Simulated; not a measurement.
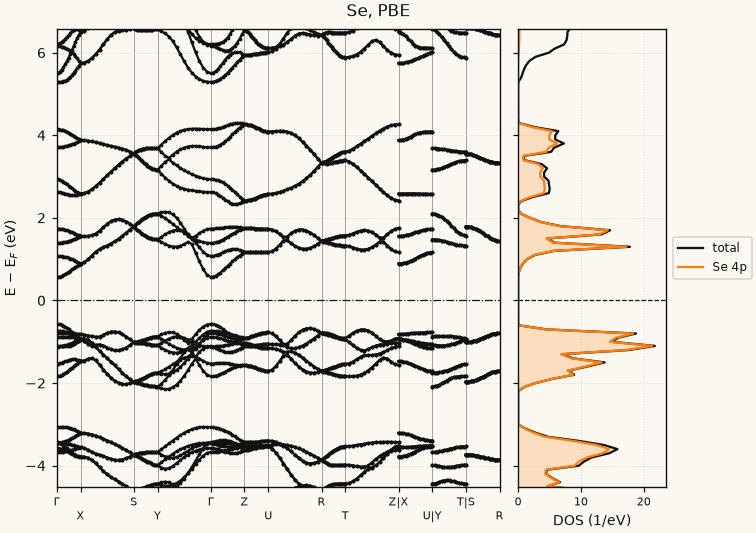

Band structure and density of states. Energies are counted from the Fermi level. The partial curves are projected on Löwdin-orthogonalised atomic shells.

Q: What lattice type does the k path imply?

A: A primitive orthorhombic lattice: the path Γ–X–S–Y–Γ–Z–U–R–T–Z|X–U|Y–T|S–R runs through the special points of its Brillouin zone.

System: Se, space group Pnma, 8 atoms in the cell.

```yaml
crystal:
  lattice:
    - [9.46393, 0.00000, 0.00000]
    - [0.00000, 4.23709, 0.00000]
    - [0.00000, 0.00000, 6.69614]
  atoms:
    - { symbol: Se, position: [0.15969, 0.25000, 0.51389] }
    - { symbol: Se, position: [0.34031, 0.75000, 0.01389] }
    - { symbol: Se, position: [0.65969, 0.25000, 0.98611] }
    - { symbol: Se, position: [0.84031, 0.75000, 0.48611] }
    - { symbol: Se, position: [0.99799, 0.75000, 0.72573] }
    - { symbol: Se, position: [0.50201, 0.25000, 0.22573] }
    - { symbol: Se, position: [0.49799, 0.75000, 0.77427] }
    - { symbol: Se, position: [0.00201, 0.25000, 0.27427] }
```

Computed with an electronic-structure code: DFT PBE, scalar-relativistic, plane waves, PAW, no spin polarisation, 4×6×4 k mesh.

Q: Metal, semiconductor or insulator, and what is the gap?

A: A semiconductor. The gap along this path is 1.13 eV and direct: both edges lie at Γ.

Q: How many bands meet at the valence-band top?

A: The top valence level at Γ is a single band, not degenerate (spin aside). The next level lies only 0.17 eV lower.

The structure is an invented one, so it need not be a known or stable phase.

The PBE single point behind this (8 atoms in its input) took 5.3 min of wall time on one thread of Arm Neoverse V1, with a peak memory of 1.9 GiB. Command: `dft run input.yaml --threads 1 --pin off --max-ram 2560MiB --backend cpu --events-out ev --progress --plain --runs-dir out`. The host was shared, and the program was a development build.
